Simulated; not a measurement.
**CHGaSi (triplet): B2PLYP, PBE-QIDH, RPA-PBE over a scan of the distance Ga2–Si3, cc-pVDZ**

How well do these functionals follow the top wave-function level for CHGaSi (triplet) over a scan of the distance Ga2–Si3?

Program: an electronic-structure code, Gaussian basis. Level of theory: cc-pVDZ, all electrons in the functionals, frozen cores in the correlation of double hybrids and RPA. These are calculated values, not measurements.

The runs, in order: B2PLYP, PBE-QIDH, RPA-PBE, at 1.902 Å; 2.136 Å; 2.325 Å; 2.524 Å; 2.772 Å; 3.264 Å; 3.680 Å; 4.374 Å; 5.211 Å; 6.404 Å; 7.771 Å (not every functional at every point).

30 further runs of the same task are left out: 2 for a mislabelled method, 2 for a known fault of the program, 19 that didn't finish, 7 set aside as unsound or not needed.

## Step 1: What is computed

The geometry derives from a PBE0/def2-TZVP stationary point (not a proven minimum). One bond is set to the value named and the two fragments are kept rigid. No spin-orbit coupling is included. The filled d shell of Ga may be among the frozen orbitals whatever the setting's name suggests; the logs give the count.

4 atoms, charge 0, spin multiplicity 3.

Atoms are counted from 1 here; the program's logs count them from 0.

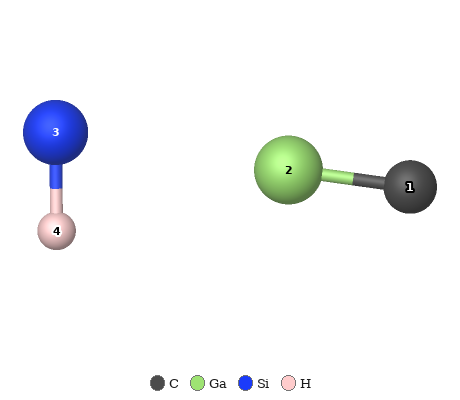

The structure; carbon dark grey, gallium green, silicon blue, hydrogen pink; atoms are numbered from 1 in the order of the file.

As a file:

```xyz
4

C     0.0000   -0.3007    3.2251
Ga    0.0000   -0.3252    1.3081
Si    0.0000   -0.4499   -2.3698
H     0.0000    1.0758   -2.1634
```

No dispersion term is added.

The geometry shown and the zero of energy belong to the point 3.680 Å. The yardstick, UCCSDT(Q), and other wave-function levels (R restricted, U unrestricted, valence and pair active spaces) come from earlier runs.

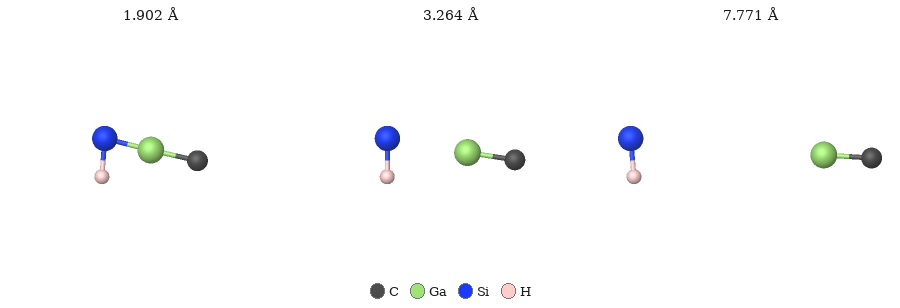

Three points of the scan; sticks are drawn by distance.

## Step 2: B2PLYP, 1.902 Å

The input, in.yaml:

```yaml
crystal:
  periodic: [false, false, false]
  atoms:
    - {symbol: C, position_ang: [0.000000, 0.024827, 2.206349]}
    - {symbol: Ga, position_ang: [0.000000, 0.000404, 0.289386]}
    - {symbol: Si, position_ang: [0.000000, -0.064075, -1.611521]}
    - {symbol: H, position_ang: [0.000000, 1.461626, -1.405158]}
basis:
  gaussian: {orbitals: cc-pVDZ}
magnetization: {spin_polarized: true, initial_magnetization: 2}
hamiltonian: {xc: {name: B2PLYP}}
correlation: {electrons: outside_noble_gas}
```

On the command line:

```sh
> dft run in.yaml --threads 1 --pin off --events-out ev --progress --plain --max-ram 2393MiB
```

Log, shortened:

```text
Functional definition: B2PLYP
  name "B2PLYP"
  cite "Grimme, J. Chem. Phys. 124, 034108 (2006) doi:10.1063/1.2148954"
  cite "Becke, Phys. Rev. A 38, 3098 (1988) doi:10.1103/PhysRevA.38.3098"
  cite "Lee, Yang & Parr, Phys. Rev. B 37, 785 (1988) doi:10.1103/PhysRevB.37.785"
[...]
685 factors; integrals over basis functions are off by at most 1.1e-3 eV
[...]
mean field -61281.52802286 eV, -2252.0546167284 hartree, gradient 3.6e-6 eV, S^2 2.866302; 6 other end points of the search recorded, 0 dependent functions left out
20 core orbitals not correlated: weight in the atoms' cores, before any rotation towards them, 0.980 or more for the frozen orbitals, at most 0.012 for the correlated occupied ones
reference -61281.52815391 eV, -2252.0546215445 hartree; 7, 5 occupied and 37, 39 virtual orbitals, 685 factors
second order -6.86607777 eV of doubles, -0.00000000 eV of singles
Total energy: -61283.38199491 eV, -2252.1227489446 hartree
```

Wall time 16 s (1 thread of Arm Neoverse V2, shared host).

From the report: ⟨S²⟩ of the determinant 2.866 (pure triplet: 2.00). The determinant is far from a pure spin state, so its energy mixes those of several spin states (harmless only where they are near-degenerate, as at dissociation).

## Step 3: B2PLYP, 2.136 Å

The input, in.yaml:

```yaml
crystal:
  periodic: [false, false, false]
  atoms:
    - {symbol: C, position_ang: [0.000000, 0.026909, 2.267742]}
    - {symbol: Ga, position_ang: [0.000000, 0.002486, 0.350779]}
    - {symbol: Si, position_ang: [0.000000, -0.069925, -1.783994]}
    - {symbol: H, position_ang: [0.000000, 1.455776, -1.577631]}
basis:
  gaussian: {orbitals: cc-pVDZ}
magnetization: {spin_polarized: true, initial_magnetization: 2}
hamiltonian: {xc: {name: B2PLYP}}
correlation: {electrons: outside_noble_gas}
```

Same command.

Log, shortened:

```text
Functional definition: B2PLYP
  name "B2PLYP"
  cite "Grimme, J. Chem. Phys. 124, 034108 (2006) doi:10.1063/1.2148954"
  cite "Becke, Phys. Rev. A 38, 3098 (1988) doi:10.1103/PhysRevA.38.3098"
  cite "Lee, Yang & Parr, Phys. Rev. B 37, 785 (1988) doi:10.1103/PhysRevB.37.785"
[...]
685 factors; integrals over basis functions are off by at most 1.2e-3 eV
[...]
mean field -61282.97264138 eV, -2252.1077054799 hartree, gradient 5.4e-6 eV, S^2 2.891354; 11 other end points of the search recorded, 0 dependent functions left out
20 core orbitals not correlated: weight in the atoms' cores, before any rotation towards them, 0.983 or more for the frozen orbitals, at most 0.013 for the correlated occupied ones
reference -61282.97277486 eV, -2252.1077103852 hartree; 7, 5 occupied and 37, 39 virtual orbitals, 685 factors
second order -6.90100648 eV of doubles, -0.00000000 eV of singles
Total energy: -61284.83604661 eV, -2252.1761843590 hartree
```

It took 35 s on 1 thread of Arm Neoverse V2, shared host.

From the report: ⟨S²⟩ of the determinant 2.891 (pure triplet: 2.00). The determinant is far from a pure spin state, so its energy mixes those of several spin states (harmless only where they are near-degenerate, as at dissociation).

## Step 4: B2PLYP, 2.325 Å

The input, in.yaml:

```yaml
crystal:
  periodic: [false, false, false]
  atoms:
    - {symbol: C, position_ang: [0.000000, 0.028596, 2.317470]}
    - {symbol: Ga, position_ang: [0.000000, 0.004173, 0.400507]}
    - {symbol: Si, position_ang: [0.000000, -0.074664, -1.923698]}
    - {symbol: H, position_ang: [0.000000, 1.451037, -1.717335]}
basis:
  gaussian: {orbitals: cc-pVDZ}
magnetization: {spin_polarized: true, initial_magnetization: 2}
hamiltonian: {xc: {name: B2PLYP}}
correlation: {electrons: outside_noble_gas}
```

The command is unchanged.

Log, shortened:

```text
Functional definition: B2PLYP
  name "B2PLYP"
  cite "Grimme, J. Chem. Phys. 124, 034108 (2006) doi:10.1063/1.2148954"
  cite "Becke, Phys. Rev. A 38, 3098 (1988) doi:10.1103/PhysRevA.38.3098"
  cite "Lee, Yang & Parr, Phys. Rev. B 37, 785 (1988) doi:10.1103/PhysRevB.37.785"
[...]
685 factors; integrals over basis functions are off by at most 1.2e-3 eV
[...]
mean field -61283.26724386 eV, -2252.1185319215 hartree, gradient 6.4e-6 eV, S^2 2.913190; 10 other end points of the search recorded, 0 dependent functions left out
20 core orbitals not correlated: weight in the atoms' cores, before any rotation towards them, 0.985 or more for the frozen orbitals, at most 0.012 for the correlated occupied ones
reference -61283.26737872 eV, -2252.1185368774 hartree; 7, 5 occupied and 37, 39 virtual orbitals, 685 factors
second order -6.91619290 eV of doubles, -0.00000000 eV of singles
Total energy: -61285.13475080 eV, -2252.1871615357 hartree
```

It took 33 s on 1 thread of Arm Neoverse V2, shared host.

From the report: ⟨S²⟩ of the determinant 2.913 (pure triplet: 2.00). The determinant is far from a pure spin state, so its energy mixes those of several spin states (harmless only where they are near-degenerate, as at dissociation).

## Step 5: B2PLYP, 2.524 Å

The input, in.yaml:

```yaml
crystal:
  periodic: [false, false, false]
  atoms:
    - {symbol: C, position_ang: [0.000000, 0.030362, 2.369538]}
    - {symbol: Ga, position_ang: [0.000000, 0.005939, 0.452575]}
    - {symbol: Si, position_ang: [0.000000, -0.079626, -2.069974]}
    - {symbol: H, position_ang: [0.000000, 1.446075, -1.863611]}
basis:
  gaussian: {orbitals: cc-pVDZ}
magnetization: {spin_polarized: true, initial_magnetization: 2}
hamiltonian: {xc: {name: B2PLYP}}
correlation: {electrons: outside_noble_gas}
```

Launched as before.

Log, shortened:

```text
Functional definition: B2PLYP
  name "B2PLYP"
  cite "Grimme, J. Chem. Phys. 124, 034108 (2006) doi:10.1063/1.2148954"
  cite "Becke, Phys. Rev. A 38, 3098 (1988) doi:10.1103/PhysRevA.38.3098"
  cite "Lee, Yang & Parr, Phys. Rev. B 37, 785 (1988) doi:10.1103/PhysRevB.37.785"
[...]
686 factors; integrals over basis functions are off by at most 1.2e-3 eV
[...]
mean field -61283.21111237 eV, -2252.1164691273 hartree, gradient 1.3e-6 eV, S^2 2.942116; 11 other end points of the search recorded, 0 dependent functions left out
20 core orbitals not correlated: weight in the atoms' cores, before any rotation towards them, 0.986 or more for the frozen orbitals, at most 0.012 for the correlated occupied ones
reference -61283.21124844 eV, -2252.1164741276 hartree; 7, 5 occupied and 37, 39 virtual orbitals, 686 factors
second order -6.87428343 eV of doubles, -0.00000000 eV of singles
Total energy: -61285.06730496 eV, -2252.1846829468 hartree
```

Wall time 37 s (1 thread of Arm Neoverse V2, shared host).

From the report: ⟨S²⟩ of the determinant 2.942 (pure triplet: 2.00). The determinant is far from a pure spin state, so its energy mixes those of several spin states (harmless only where they are near-degenerate, as at dissociation).

## Step 6: B2PLYP, 2.772 Å

The input, in.yaml:

```yaml
crystal:
  periodic: [false, false, false]
  atoms:
    - {symbol: C, position_ang: [0.000000, -0.316122, 2.771335]}
    - {symbol: Ga, position_ang: [0.000000, -0.340545, 0.854372]}
    - {symbol: Si, position_ang: [0.000000, -0.434517, -1.916035]}
    - {symbol: H, position_ang: [0.000000, 1.091184, -1.709672]}
basis:
  gaussian: {orbitals: cc-pVDZ}
magnetization: {spin_polarized: true, initial_magnetization: 2}
hamiltonian: {xc: {name: B2PLYP}}
correlation: {electrons: outside_noble_gas}
```

Same command.

Log, shortened:

```text
Functional definition: B2PLYP
  name "B2PLYP"
  cite "Grimme, J. Chem. Phys. 124, 034108 (2006) doi:10.1063/1.2148954"
  cite "Becke, Phys. Rev. A 38, 3098 (1988) doi:10.1103/PhysRevA.38.3098"
  cite "Lee, Yang & Parr, Phys. Rev. B 37, 785 (1988) doi:10.1103/PhysRevB.37.785"
[...]
686 factors; integrals over basis functions are off by at most 1.3e-3 eV
[...]
mean field -61282.96863000 eV, -2252.1075580644 hartree, gradient 2.4e-6 eV, S^2 2.979798; 7 other end points of the search recorded, 0 dependent functions left out
20 core orbitals not correlated: weight in the atoms' cores, before any rotation towards them, 0.986 or more for the frozen orbitals, at most 0.012 for the correlated occupied ones
reference -61282.96876804 eV, -2252.1075631372 hartree; 7, 5 occupied and 37, 39 virtual orbitals, 686 factors
second order -6.70887368 eV of doubles, -0.00000000 eV of singles
Total energy: -61284.78016393 eV, -2252.1741307085 hartree
```

Run time: 23 s. Hardware: 1 thread of Arm Neoverse V2, shared host.

From the report: ⟨S²⟩ of the determinant 2.980 (pure triplet: 2.00). The determinant is far from a pure spin state, so its energy mixes those of several spin states (harmless only where they are near-degenerate, as at dissociation).

## Step 7: B2PLYP, 3.264 Å

The input, in.yaml:

```yaml
crystal:
  periodic: [false, false, false]
  atoms:
    - {symbol: C, position_ang: [0.000000, -0.307782, 3.017193]}
    - {symbol: Ga, position_ang: [0.000000, -0.332205, 1.100230]}
    - {symbol: Si, position_ang: [0.000000, -0.442857, -2.161893]}
    - {symbol: H, position_ang: [0.000000, 1.082844, -1.955530]}
basis:
  gaussian: {orbitals: cc-pVDZ}
magnetization: {spin_polarized: true, initial_magnetization: 2}
hamiltonian: {xc: {name: B2PLYP}}
correlation: {electrons: outside_noble_gas}
```

The command is unchanged.

Log, shortened:

```text
Functional definition: B2PLYP
  name "B2PLYP"
  cite "Grimme, J. Chem. Phys. 124, 034108 (2006) doi:10.1063/1.2148954"
  cite "Becke, Phys. Rev. A 38, 3098 (1988) doi:10.1103/PhysRevA.38.3098"
  cite "Lee, Yang & Parr, Phys. Rev. B 37, 785 (1988) doi:10.1103/PhysRevB.37.785"
[...]
686 factors; integrals over basis functions are off by at most 1.3e-3 eV
[...]
mean field -61282.55882254 eV, -2252.0924979181 hartree, gradient 7.4e-6 eV, S^2 3.012097; 9 other end points of the search recorded, 0 dependent functions left out
20 core orbitals not correlated: weight in the atoms' cores, before any rotation towards them, 0.985 or more for the frozen orbitals, at most 0.013 for the correlated occupied ones
reference -61282.55896608 eV, -2252.0925031929 hartree; 7, 5 occupied and 37, 39 virtual orbitals, 686 factors
second order -6.35978245 eV of doubles, -0.00000000 eV of singles
Total energy: -61284.27610734 eV, -2252.1556069703 hartree
```

It took 30 s on 1 thread of Arm Neoverse V2, shared host.

From the report: ⟨S²⟩ of the determinant 3.012 (pure triplet: 2.00). The determinant is far from a pure spin state, so its energy mixes those of several spin states (harmless only where they are near-degenerate, as at dissociation).

## Step 8: B2PLYP, 3.680 Å

The input, in.yaml:

```yaml
crystal:
  periodic: [false, false, false]
  atoms:
    - {symbol: C, position_ang: [0.000000, -0.300731, 3.225074]}
    - {symbol: Ga, position_ang: [0.000000, -0.325154, 1.308111]}
    - {symbol: Si, position_ang: [0.000000, -0.449908, -2.369774]}
    - {symbol: H, position_ang: [0.000000, 1.075793, -2.163411]}
basis:
  gaussian: {orbitals: cc-pVDZ}
magnetization: {spin_polarized: true, initial_magnetization: 2}
hamiltonian: {xc: {name: B2PLYP}}
correlation: {electrons: outside_noble_gas}
```

Launched as before.

Log, shortened:

```text
Functional definition: B2PLYP
  name "B2PLYP"
  cite "Grimme, J. Chem. Phys. 124, 034108 (2006) doi:10.1063/1.2148954"
  cite "Becke, Phys. Rev. A 38, 3098 (1988) doi:10.1103/PhysRevA.38.3098"
  cite "Lee, Yang & Parr, Phys. Rev. B 37, 785 (1988) doi:10.1103/PhysRevB.37.785"
[...]
686 factors; integrals over basis functions are off by at most 1.3e-3 eV
[...]
mean field -61282.38515060 eV, -2252.0861155920 hartree, gradient 7.3e-6 eV, S^2 3.014464; 9 other end points of the search recorded, 0 dependent functions left out
20 core orbitals not correlated: weight in the atoms' cores, before any rotation towards them, 0.985 or more for the frozen orbitals, at most 0.013 for the correlated occupied ones
reference -61282.38529876 eV, -2252.0861210369 hartree; 7, 5 occupied and 37, 39 virtual orbitals, 686 factors
second order -6.23528102 eV of doubles, -0.00000000 eV of singles
Total energy: -61284.06882464 eV, -2252.1479894717 hartree
```

Wall time 28 s (1 thread of Arm Neoverse V2, shared host).

From the report: ⟨S²⟩ of the determinant 3.014 (pure triplet: 2.00). The determinant is far from a pure spin state, so its energy mixes those of several spin states (harmless only where they are near-degenerate, as at dissociation).

## Step 9: B2PLYP, 4.374 Å

The input, in.yaml:

```yaml
crystal:
  periodic: [false, false, false]
  atoms:
    - {symbol: C, position_ang: [0.000000, -0.288968, 3.571874]}
    - {symbol: Ga, position_ang: [0.000000, -0.313391, 1.654911]}
    - {symbol: Si, position_ang: [0.000000, -0.461671, -2.716574]}
    - {symbol: H, position_ang: [0.000000, 1.064030, -2.510211]}
basis:
  gaussian: {orbitals: cc-pVDZ}
magnetization: {spin_polarized: true, initial_magnetization: 2}
hamiltonian: {xc: {name: B2PLYP}}
correlation: {electrons: outside_noble_gas}
```

Same command.

Log, shortened:

```text
Functional definition: B2PLYP
  name "B2PLYP"
  cite "Grimme, J. Chem. Phys. 124, 034108 (2006) doi:10.1063/1.2148954"
  cite "Becke, Phys. Rev. A 38, 3098 (1988) doi:10.1103/PhysRevA.38.3098"
  cite "Lee, Yang & Parr, Phys. Rev. B 37, 785 (1988) doi:10.1103/PhysRevB.37.785"
[...]
686 factors; integrals over basis functions are off by at most 1.3e-3 eV
[...]
mean field -61282.27179297 eV, -2252.0819497758 hartree, gradient 3.6e-6 eV, S^2 3.013992; 7 other end points of the search recorded, 0 dependent functions left out
20 core orbitals not correlated: weight in the atoms' cores, before any rotation towards them, 0.985 or more for the frozen orbitals, at most 0.013 for the correlated occupied ones
reference -61282.27194806 eV, -2252.0819554753 hartree; 7, 5 occupied and 37, 39 virtual orbitals, 686 factors
second order -6.16537901 eV of doubles, -0.00000000 eV of singles
Total energy: -61283.93660039 eV, -2252.1431303202 hartree
```

Run time: 21 s. Hardware: 1 thread of Arm Neoverse V2, shared host.

From the report: ⟨S²⟩ of the determinant 3.014 (pure triplet: 2.00). The determinant is far from a pure spin state, so its energy mixes those of several spin states (harmless only where they are near-degenerate, as at dissociation).

From 3.680 Å: +0.132 eV.

(Continued in part 2 of 3.)
